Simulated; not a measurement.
# AlH₄ (doublet): PBE, r2SCAN, PBE0 over a scan of the distance Al1–H4 along a hydrogen transfer, cc-pVDZ, part 2 of 3

Gaussian basis; cc-pVDZ, all electrons in the functionals.

### 15 r2SCAN, 1.883 Å

in.yaml reads:

```yaml
crystal:
  periodic: [false, false, false]
  atoms:
    - {symbol: Al, position_ang: [-0.107938, 0.000000, 0.000000]}
    - {symbol: H, position_ang: [-0.900862, 1.373384, 0.000000]}
    - {symbol: H, position_ang: [-0.900862, -1.373384, 0.000000]}
    - {symbol: H, position_ang: [1.775062, 0.000000, 0.000000]}
    - {symbol: H, position_ang: [2.916062, 0.000000, 0.000000]}
basis:
  gaussian: {orbitals: cc-pVDZ}
magnetization: {spin_polarized: true, initial_magnetization: 1}
hamiltonian: {xc: {name: r2SCAN}}
output: {forces: true}
```

Command:

```console
$ dft run in.yaml --threads 1 --pin off --events-out ev --progress --plain --max-ram 2816MiB --backend cpu
```

The program printed:

```text
Functional definition: r2SCAN
  name "r2SCAN"
  cite "Furness, Kaplan, Ning, Perdew & Sun, J. Phys. Chem. Lett. 11, 8208 (2020) doi:10.1021/acs.jpclett.0c02405"
  cite "Furness, Kaplan, Ning, Perdew & Sun, J. Phys. Chem. Lett. 11, 9248 (2020) doi:10.1021/acs.jpclett.0c03077"
  parent r2scan
  parameter k0 = 0.174
  parameter k1 = 0.065
  parameter a1 = 4.9479
  exchange = r2scan_x(k0 = k0, k1 = k1, a1 = a1)
  correlation = r2scan_c
485 factors; their error is unknown
mean field evaluation 1: about -6656.9499 eV, gradient 8.2e0 eV
mean field evaluation 2: about -6657.4611 eV, gradient 3.9e0 eV
mean field evaluation 4: about -6657.6056 eV, gradient 3.4e-1 eV
mean field evaluation 8: about -6657.5836 eV, gradient 8.3e-3 eV
mean field -6657.58364761 eV, -244.6616863773 hartree, gradient 6.0e-5 eV, S^2 0.763975; 0 other end points of the search recorded, 0 dependent functions left out
the calculation of the forces begins
reference -6657.58366291 eV, -244.6616869398 hartree; 9, 8 occupied and 29, 30 virtual orbitals, 485 factors
Total energy: -6657.58366291 eV, -244.6616869398 hartree
Atom 0 at    -0.107938     0.000000     0.000000 Å, force     0.466195     0.000000     0.000000 eV/Å
Atom 1 at    -0.900862     1.373384     0.000000 Å, force    -0.089526     0.164931     0.000000 eV/Å
Atom 2 at    -0.900862    -1.373384     0.000000 Å, force    -0.089526    -0.164931     0.000000 eV/Å
Atom 3 at     1.775062     0.000000     0.000000 Å, force     0.999660     0.000000    -0.000000 eV/Å
Atom 4 at     2.916062     0.000000     0.000000 Å, force    -1.286802    -0.000000     0.000000 eV/Å
Dipole moment:    -0.132370    -0.000000    -0.000000 e Å
```

Wall time 1.3 s (1 thread of AMD EPYC 7R13, shared host).

From the report: ⟨S²⟩ of the determinant 0.764 (pure doublet: 0.75).

From 1.586 Å: -0.145 eV.

### 16 r2SCAN, 1.982 Å

in.yaml reads:

```yaml
crystal:
  periodic: [false, false, false]
  atoms:
    - {symbol: Al, position_ang: [-0.111156, 0.000000, 0.000000]}
    - {symbol: H, position_ang: [-0.904080, 1.373384, 0.000000]}
    - {symbol: H, position_ang: [-0.904079, -1.373384, 0.000000]}
    - {symbol: H, position_ang: [1.870844, 0.000000, 0.000000]}
    - {symbol: H, position_ang: [2.912844, 0.000000, 0.000000]}
basis:
  gaussian: {orbitals: cc-pVDZ}
magnetization: {spin_polarized: true, initial_magnetization: 1}
hamiltonian: {xc: {name: r2SCAN}}
output: {forces: true}
```

Launched as before.

The program printed:

```text
Functional definition: r2SCAN
  name "r2SCAN"
  cite "Furness, Kaplan, Ning, Perdew & Sun, J. Phys. Chem. Lett. 11, 8208 (2020) doi:10.1021/acs.jpclett.0c02405"
  cite "Furness, Kaplan, Ning, Perdew & Sun, J. Phys. Chem. Lett. 11, 9248 (2020) doi:10.1021/acs.jpclett.0c03077"
  parent r2scan
  parameter k0 = 0.174
  parameter k1 = 0.065
  parameter a1 = 4.9479
  exchange = r2scan_x(k0 = k0, k1 = k1, a1 = a1)
  correlation = r2scan_c
485 factors; their error is unknown
mean field evaluation 1: about -6657.0823 eV, gradient 8.3e0 eV
mean field evaluation 2: about -6657.5905 eV, gradient 3.9e0 eV
mean field evaluation 4: about -6657.7406 eV, gradient 3.0e-1 eV
mean field evaluation 8: about -6657.7190 eV, gradient 8.6e-3 eV
mean field evaluation 16: about -6656.1650 eV, gradient 4.8e-1 eV
mean field -6657.71904407 eV, -244.6666621056 hartree, gradient 8.5e-5 eV, S^2 0.762596; 3 other end points of the search recorded, 0 dependent functions left out
the calculation of the forces begins
reference -6657.71905952 eV, -244.6666626732 hartree; 9, 8 occupied and 29, 30 virtual orbitals, 485 factors
Total energy: -6657.71905952 eV, -244.6666626732 hartree
Atom 0 at    -0.111156     0.000000     0.000000 Å, force     0.296626     0.000000    -0.000000 eV/Å
Atom 1 at    -0.904080     1.373384     0.000000 Å, force    -0.131313     0.192226     0.000000 eV/Å
Atom 2 at    -0.904079    -1.373384     0.000000 Å, force    -0.131313    -0.192226     0.000000 eV/Å
Atom 3 at     1.870844     0.000000     0.000000 Å, force     1.710125     0.000000    -0.000000 eV/Å
Atom 4 at     2.912844     0.000000     0.000000 Å, force    -1.744125    -0.000000     0.000000 eV/Å
Dipole moment:    -0.083779    -0.000000    -0.000000 e Å
```

Run time: 2.2 s. Hardware: 1 thread of AMD EPYC 7R13, shared host.

From the report: ⟨S²⟩ of the determinant 0.763 (pure doublet: 0.75).

From 1.586 Å: -0.280 eV.

### 17 r2SCAN, 2.081 Å

in.yaml reads:

```yaml
crystal:
  periodic: [false, false, false]
  atoms:
    - {symbol: Al, position_ang: [-0.114373, 0.000000, 0.000000]}
    - {symbol: H, position_ang: [-0.907297, 1.373384, 0.000000]}
    - {symbol: H, position_ang: [-0.907297, -1.373384, 0.000000]}
    - {symbol: H, position_ang: [1.966627, 0.000000, 0.000000]}
    - {symbol: H, position_ang: [2.909627, 0.000000, 0.000000]}
basis:
  gaussian: {orbitals: cc-pVDZ}
magnetization: {spin_polarized: true, initial_magnetization: 1}
hamiltonian: {xc: {name: r2SCAN}}
```

Launched as before.

The program printed, cut to the lines that bear on the results:

```text
Functional definition: r2SCAN
  name "r2SCAN"
  cite "Furness, Kaplan, Ning, Perdew & Sun, J. Phys. Chem. Lett. 11, 8208 (2020) doi:10.1021/acs.jpclett.0c02405"
  cite "Furness, Kaplan, Ning, Perdew & Sun, J. Phys. Chem. Lett. 11, 9248 (2020) doi:10.1021/acs.jpclett.0c03077"
  parent r2scan
[...]
485 factors; their error is unknown
[...]
mean field -6657.90820850 eV, -244.6736137701 hartree, gradient 7.8e-5 eV, S^2 0.758952; 1 other end points of the search recorded, 0 dependent functions left out
reference -6657.90822398 eV, -244.6736143389 hartree; 9, 8 occupied and 29, 30 virtual orbitals, 485 factors
Total energy: -6657.90822398 eV, -244.6736143389 hartree
```

It took 1.2 s on 1 thread of AMD EPYC 7R13, shared host.

From the report: ⟨S²⟩ of the determinant 0.759 (pure doublet: 0.75).

From 1.586 Å: -0.469 eV.

### 18 r2SCAN, 2.180 Å

in.yaml reads:

```yaml
crystal:
  periodic: [false, false, false]
  atoms:
    - {symbol: Al, position_ang: [-0.117591, 0.000000, 0.000000]}
    - {symbol: H, position_ang: [-0.910515, 1.373384, 0.000000]}
    - {symbol: H, position_ang: [-0.910514, -1.373384, 0.000000]}
    - {symbol: H, position_ang: [2.062409, 0.000000, 0.000000]}
    - {symbol: H, position_ang: [2.906409, 0.000000, 0.000000]}
basis:
  gaussian: {orbitals: cc-pVDZ}
magnetization: {spin_polarized: true, initial_magnetization: 1}
hamiltonian: {xc: {name: r2SCAN}}
```

Launched as before.

The program printed, cut to the lines that bear on the results:

```text
Functional definition: r2SCAN
  name "r2SCAN"
  cite "Furness, Kaplan, Ning, Perdew & Sun, J. Phys. Chem. Lett. 11, 8208 (2020) doi:10.1021/acs.jpclett.0c02405"
  cite "Furness, Kaplan, Ning, Perdew & Sun, J. Phys. Chem. Lett. 11, 9248 (2020) doi:10.1021/acs.jpclett.0c03077"
  parent r2scan
[...]
485 factors; their error is unknown
[...]
mean field -6658.08226920 eV, -244.6800103829 hartree, gradient 7.7e-5 eV, S^2 0.755762; 0 other end points of the search recorded, 0 dependent functions left out
reference -6658.08228462 eV, -244.6800109493 hartree; 9, 8 occupied and 29, 30 virtual orbitals, 485 factors
Total energy: -6658.08228462 eV, -244.6800109493 hartree
```

Wall time 1.3 s (1 thread of AMD EPYC 7R13, shared host).

From the report: ⟨S²⟩ of the determinant 0.756 (pure doublet: 0.75).

From 1.586 Å: -0.643 eV.

### 19 r2SCAN, 2.279 Å

in.yaml reads:

```yaml
crystal:
  periodic: [false, false, false]
  atoms:
    - {symbol: Al, position_ang: [-0.120808, 0.000000, 0.000000]}
    - {symbol: H, position_ang: [-0.913732, 1.373384, 0.000000]}
    - {symbol: H, position_ang: [-0.913732, -1.373384, 0.000000]}
    - {symbol: H, position_ang: [2.158192, 0.000000, 0.000000]}
    - {symbol: H, position_ang: [2.903192, 0.000000, 0.000000]}
basis:
  gaussian: {orbitals: cc-pVDZ}
magnetization: {spin_polarized: true, initial_magnetization: 1}
hamiltonian: {xc: {name: r2SCAN}}
output: {forces: true}
```

Launched as before.

The program printed:

```text
Functional definition: r2SCAN
  name "r2SCAN"
  cite "Furness, Kaplan, Ning, Perdew & Sun, J. Phys. Chem. Lett. 11, 8208 (2020) doi:10.1021/acs.jpclett.0c02405"
  cite "Furness, Kaplan, Ning, Perdew & Sun, J. Phys. Chem. Lett. 11, 9248 (2020) doi:10.1021/acs.jpclett.0c03077"
  parent r2scan
  parameter k0 = 0.174
  parameter k1 = 0.065
  parameter a1 = 4.9479
  exchange = r2scan_x(k0 = k0, k1 = k1, a1 = a1)
  correlation = r2scan_c
485 factors; their error is unknown
mean field evaluation 1: about -6657.4088 eV, gradient 9.0e0 eV
mean field evaluation 2: about -6657.9808 eV, gradient 4.0e0 eV
mean field evaluation 4: about -6658.1374 eV, gradient 1.2e-1 eV
mean field evaluation 8: about -6658.1158 eV, gradient 1.2e-2 eV
mean field evaluation 16: about -6656.7388 eV, gradient 3.3e0 eV
mean field -6658.11580926 eV, -244.6812429573 hartree, gradient 2.5e-5 eV, S^2 0.753917; 2 other end points of the search recorded, 0 dependent functions left out
the calculation of the forces begins
reference -6658.11582465 eV, -244.6812435229 hartree; 9, 8 occupied and 29, 30 virtual orbitals, 485 factors
Total energy: -6658.11582465 eV, -244.6812435229 hartree
Atom 0 at    -0.120808     0.000000     0.000000 Å, force    -0.113420    -0.000000    -0.000000 eV/Å
Atom 1 at    -0.913732     1.373384     0.000000 Å, force    -0.239345     0.244728     0.000000 eV/Å
Atom 2 at    -0.913732    -1.373384     0.000000 Å, force    -0.239345    -0.244728     0.000000 eV/Å
Atom 3 at     2.158192     0.000000     0.000000 Å, force    -0.970814    -0.000000    -0.000000 eV/Å
Atom 4 at     2.903192     0.000000     0.000000 Å, force     1.562924    -0.000000     0.000000 eV/Å
Dipole moment:     0.102380    -0.000000     0.000000 e Å
```

Run time: 1.4 s. Hardware: 1 thread of AMD EPYC 7R13, shared host.

From the report: ⟨S²⟩ of the determinant 0.754 (pure doublet: 0.75).

From 1.586 Å: -0.677 eV.

### 20 PBE0, 1.475 Å

in.yaml reads:

```yaml
crystal:
  periodic: [false, false, false]
  atoms:
    - {symbol: Al, position_ang: [-0.094678, 0.000000, 0.000000]}
    - {symbol: H, position_ang: [-0.887602, 1.373384, 0.000000]}
    - {symbol: H, position_ang: [-0.887602, -1.373384, 0.000000]}
    - {symbol: H, position_ang: [1.380322, 0.000000, 0.000000]}
    - {symbol: H, position_ang: [2.929322, 0.000000, 0.000000]}
basis:
  gaussian: {orbitals: cc-pVDZ}
magnetization: {spin_polarized: true, initial_magnetization: 1}
hamiltonian: {xc: {name: PBE0}}
output: {forces: true, orbitals: {seedname: orbitals}}
```

Launched as before.

The program printed:

```text
Functional definition: PBE0
  name "PBE0"
  cite "Adamo & Barone, J. Chem. Phys. 110, 6158 (1999) doi:10.1063/1.478522"
  cite "Perdew, Burke & Ernzerhof, Phys. Rev. Lett. 77, 3865 (1996) doi:10.1103/PhysRevLett.77.3865"
  parent pbe
  parameter a = 0.25
  parameter kappa = 0.804
  parameter beta = 0.06672455060314922
  exchange = (1 - a)*pbe_x(kappa = kappa, mu = beta*pi^2/3) + a*exact_x
  correlation = pbe_c(beta = beta)
353 factors; integrals over basis functions are off by at most 1.1e-3 eV
mean field evaluation 1: about -6654.3279 eV, gradient 6.6e0 eV
mean field evaluation 2: about -6654.7326 eV, gradient 1.6e0 eV
mean field evaluation 4: about -6654.7645 eV, gradient 4.0e-1 eV
mean field evaluation 8: about -6654.7992 eV, gradient 3.0e-2 eV
mean field evaluation 16: about -6654.7992 eV, gradient 1.4e-5 eV
mean field -6654.79922720 eV, -244.5593608145 hartree, gradient 1.4e-5 eV, S^2 0.752356; 0 other end points of the search recorded, 0 dependent functions left out
the calculation of the forces begins
reference -6654.79925989 eV, -244.5593620161 hartree; 9, 8 occupied and 29, 30 virtual orbitals, 353 factors
Total energy: -6654.79925989 eV, -244.5593620161 hartree
Atom 0 at    -0.094678     0.000000     0.000000 Å, force    -2.216571     0.000000     0.000000 eV/Å
Atom 1 at    -0.887602     1.373384     0.000000 Å, force    -0.087564     0.136250     0.000000 eV/Å
Atom 2 at    -0.887602    -1.373384     0.000000 Å, force    -0.087564    -0.136250     0.000000 eV/Å
Atom 3 at     1.380322     0.000000     0.000000 Å, force     2.203583     0.000000    -0.000000 eV/Å
Atom 4 at     2.929322     0.000000     0.000000 Å, force     0.188117    -0.000000     0.000000 eV/Å
Dipole moment:    -0.067379     0.000000     0.000000 e Å
```

Run time: 0.89 s. Hardware: 1 thread of AMD EPYC 7R13, shared host.

From the report: ⟨S²⟩ of the determinant 0.752 (pure doublet: 0.75).

The fields below are evaluated on a grid from the run's orbitals.

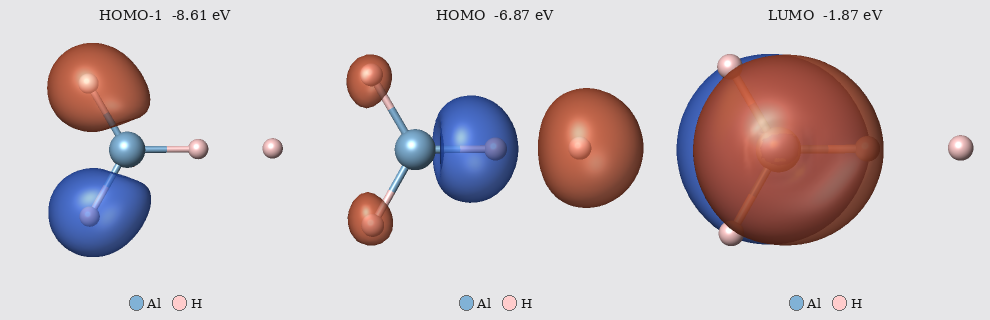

Frontier orbitals at PBE0/cc-pVDZ (alpha spin); each surface holds 70 % of the orbital's density, blue and red mark the sign.

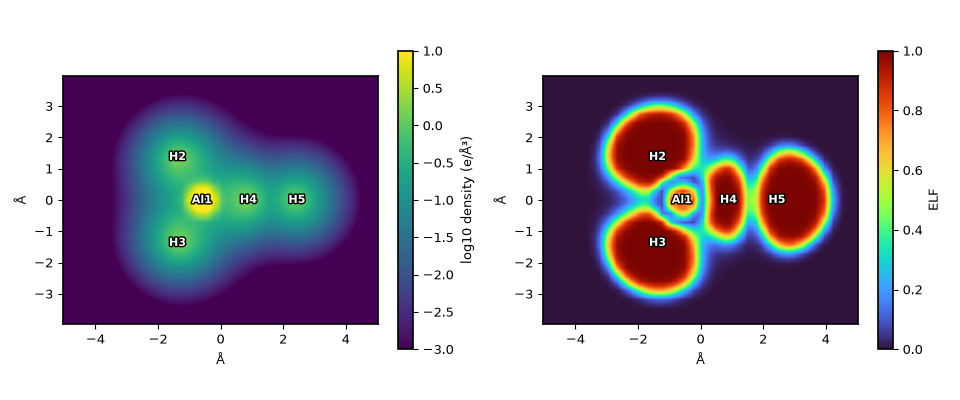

Density (left) and ELF (right) in a plane through or near 5 of the atoms.

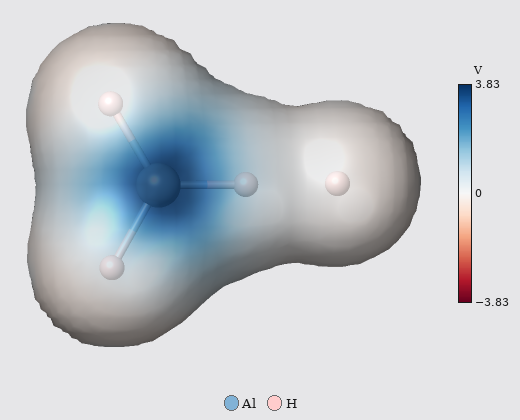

Electrostatic potential on the surface of density 0.002 e/bohr³; red is low, blue high. It runs from -0.32 to 3.83 V.

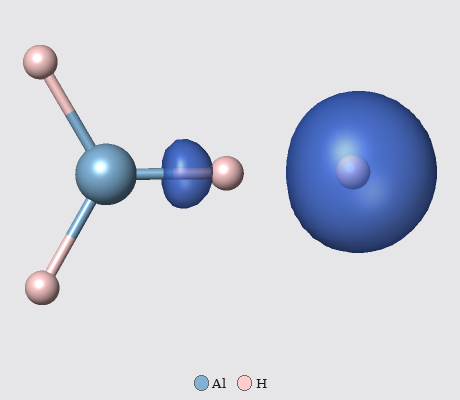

Spin density at ±0.05 e/Å³ (alpha excess blue, beta excess red).

### 21 PBE0, 1.586 Å

in.yaml reads:

```yaml
crystal:
  periodic: [false, false, false]
  atoms:
    - {symbol: Al, position_ang: [-0.098281, 0.000000, 0.000000]}
    - {symbol: H, position_ang: [-0.891205, 1.373384, 0.000000]}
    - {symbol: H, position_ang: [-0.891204, -1.373384, 0.000000]}
    - {symbol: H, position_ang: [1.487567, 0.000000, 0.000000]}
    - {symbol: H, position_ang: [2.925719, 0.000000, 0.000000]}
basis:
  gaussian: {orbitals: cc-pVDZ}
magnetization: {spin_polarized: true, initial_magnetization: 1}
hamiltonian: {xc: {name: PBE0}}
output: {orbitals: {seedname: orbitals}}
```

Launched as before.

The program printed, cut to the lines that bear on the results:

```text
Functional definition: PBE0
  name "PBE0"
  cite "Adamo & Barone, J. Chem. Phys. 110, 6158 (1999) doi:10.1063/1.478522"
  cite "Perdew, Burke & Ernzerhof, Phys. Rev. Lett. 77, 3865 (1996) doi:10.1103/PhysRevLett.77.3865"
  parent pbe
[...]
355 factors; integrals over basis functions are off by at most 1.0e-3 eV
[...]
mean field -6654.95491386 eV, -244.5650821937 hartree, gradient 1.6e-5 eV, S^2 0.754271; 0 other end points of the search recorded, 0 dependent functions left out
reference -6654.95494648 eV, -244.5650833928 hartree; 9, 8 occupied and 29, 30 virtual orbitals, 355 factors
Total energy: -6654.95494648 eV, -244.5650833928 hartree
```

It took 0.92 s on 1 thread of AMD EPYC 7R13, shared host.

From the report: ⟨S²⟩ of the determinant 0.754 (pure doublet: 0.75).

### 22 PBE0, 1.685 Å

in.yaml reads:

```yaml
crystal:
  periodic: [false, false, false]
  atoms:
    - {symbol: Al, position_ang: [-0.101503, 0.000000, 0.000000]}
    - {symbol: H, position_ang: [-0.894427, 1.373384, 0.000000]}
    - {symbol: H, position_ang: [-0.894427, -1.373384, 0.000000]}
    - {symbol: H, position_ang: [1.583497, 0.000000, 0.000000]}
    - {symbol: H, position_ang: [2.922497, 0.000000, 0.000000]}
basis:
  gaussian: {orbitals: cc-pVDZ}
magnetization: {spin_polarized: true, initial_magnetization: 1}
hamiltonian: {xc: {name: PBE0}}
output: {forces: true, orbitals: {seedname: orbitals}}
```

Launched as before.

The program printed:

```text
Functional definition: PBE0
  name "PBE0"
  cite "Adamo & Barone, J. Chem. Phys. 110, 6158 (1999) doi:10.1063/1.478522"
  cite "Perdew, Burke & Ernzerhof, Phys. Rev. Lett. 77, 3865 (1996) doi:10.1103/PhysRevLett.77.3865"
  parent pbe
  parameter a = 0.25
  parameter kappa = 0.804
  parameter beta = 0.06672455060314922
  exchange = (1 - a)*pbe_x(kappa = kappa, mu = beta*pi^2/3) + a*exact_x
  correlation = pbe_c(beta = beta)
354 factors; integrals over basis functions are off by at most 1.7e-3 eV
mean field evaluation 1: about -6654.5116 eV, gradient 6.5e0 eV
mean field evaluation 2: about -6654.9178 eV, gradient 2.1e0 eV
mean field evaluation 4: about -6654.9633 eV, gradient 5.3e-1 eV
mean field evaluation 8: about -6655.0007 eV, gradient 3.3e-2 eV
mean field evaluation 16: about -6655.0007 eV, gradient 2.1e-5 eV
mean field -6655.00074692 eV, -244.5667665279 hartree, gradient 2.1e-5 eV, S^2 0.757106; 0 other end points of the search recorded, 0 dependent functions left out
the calculation of the forces begins
reference -6655.00077950 eV, -244.5667677251 hartree; 9, 8 occupied and 29, 30 virtual orbitals, 354 factors
Total energy: -6655.00077950 eV, -244.5667677251 hartree
Atom 0 at    -0.101503     0.000000     0.000000 Å, force     0.148109     0.000000     0.000000 eV/Å
Atom 1 at    -0.894427     1.373384     0.000000 Å, force    -0.058167     0.149951    -0.000000 eV/Å
Atom 2 at    -0.894427    -1.373384     0.000000 Å, force    -0.058167    -0.149951    -0.000000 eV/Å
Atom 3 at     1.583497     0.000000     0.000000 Å, force     0.270238     0.000000    -0.000000 eV/Å
Atom 4 at     2.922497     0.000000     0.000000 Å, force    -0.302012    -0.000000     0.000000 eV/Å
Dipole moment:    -0.150739    -0.000000     0.000000 e Å
```

Run time: 0.92 s. Hardware: 1 thread of AMD EPYC 7R13, shared host.

From the report: ⟨S²⟩ of the determinant 0.757 (pure doublet: 0.75).

From 1.586 Å: -0.046 eV.

The fields below are evaluated on a grid from the run's orbitals.

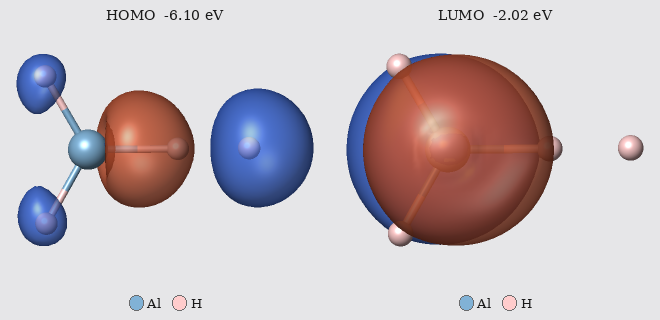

Frontier orbitals at PBE0/cc-pVDZ (alpha spin); each surface holds 70 % of the orbital's density, blue and red mark the sign.

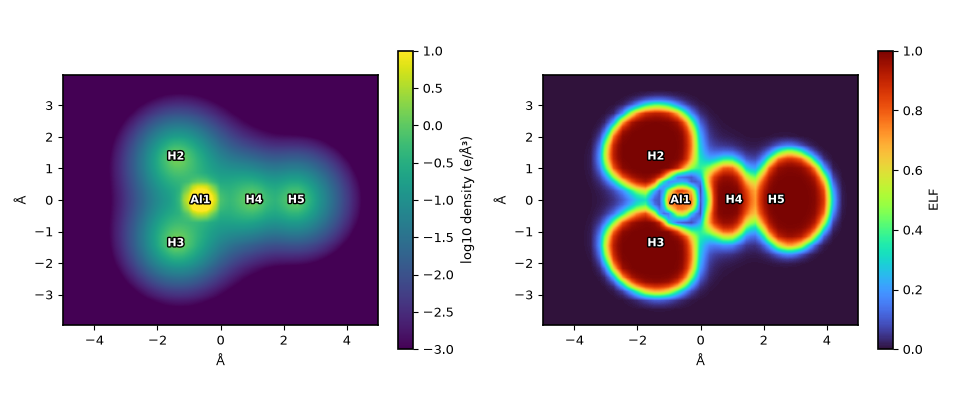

Density (left) and ELF (right) in a plane through or near 5 of the atoms.

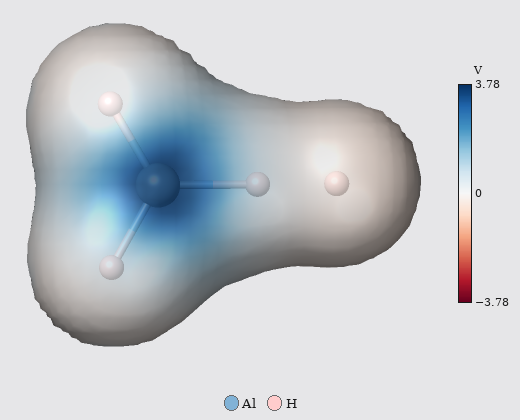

Electrostatic potential on the surface of density 0.002 e/bohr³; red is low, blue high. It runs from -0.42 to 3.78 V.

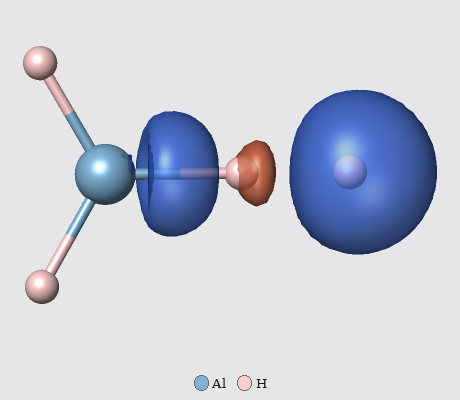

Spin density at ±0.04 e/Å³ (alpha excess blue, beta excess red).

### 23 PBE0, 1.784 Å

in.yaml reads:

```yaml
crystal:
  periodic: [false, false, false]
  atoms:
    - {symbol: Al, position_ang: [-0.104721, 0.000000, 0.000000]}
    - {symbol: H, position_ang: [-0.897645, 1.373384, 0.000000]}
    - {symbol: H, position_ang: [-0.897644, -1.373384, 0.000000]}
    - {symbol: H, position_ang: [1.679279, 0.000000, 0.000000]}
    - {symbol: H, position_ang: [2.919279, 0.000000, 0.000000]}
basis:
  gaussian: {orbitals: cc-pVDZ}
magnetization: {spin_polarized: true, initial_magnetization: 1}
hamiltonian: {xc: {name: PBE0}}
output: {orbitals: {seedname: orbitals}}
```

Launched as before.

The program printed, cut to the lines that bear on the results:

```text
Functional definition: PBE0
  name "PBE0"
  cite "Adamo & Barone, J. Chem. Phys. 110, 6158 (1999) doi:10.1063/1.478522"
  cite "Perdew, Burke & Ernzerhof, Phys. Rev. Lett. 77, 3865 (1996) doi:10.1103/PhysRevLett.77.3865"
  parent pbe
[...]
354 factors; integrals over basis functions are off by at most 1.1e-3 eV
[...]
mean field -6655.03007229 eV, -244.5678442151 hartree, gradient 2.8e-5 eV, S^2 0.760469; 0 other end points of the search recorded, 0 dependent functions left out
reference -6655.03010478 eV, -244.5678454094 hartree; 9, 8 occupied and 29, 30 virtual orbitals, 354 factors
Total energy: -6655.03010478 eV, -244.5678454094 hartree
```

It took 0.85 s on 1 thread of AMD EPYC 7R13, shared host.

From the report: ⟨S²⟩ of the determinant 0.760 (pure doublet: 0.75).

From 1.586 Å: -0.075 eV.

(Continued in part 3 of 3.)
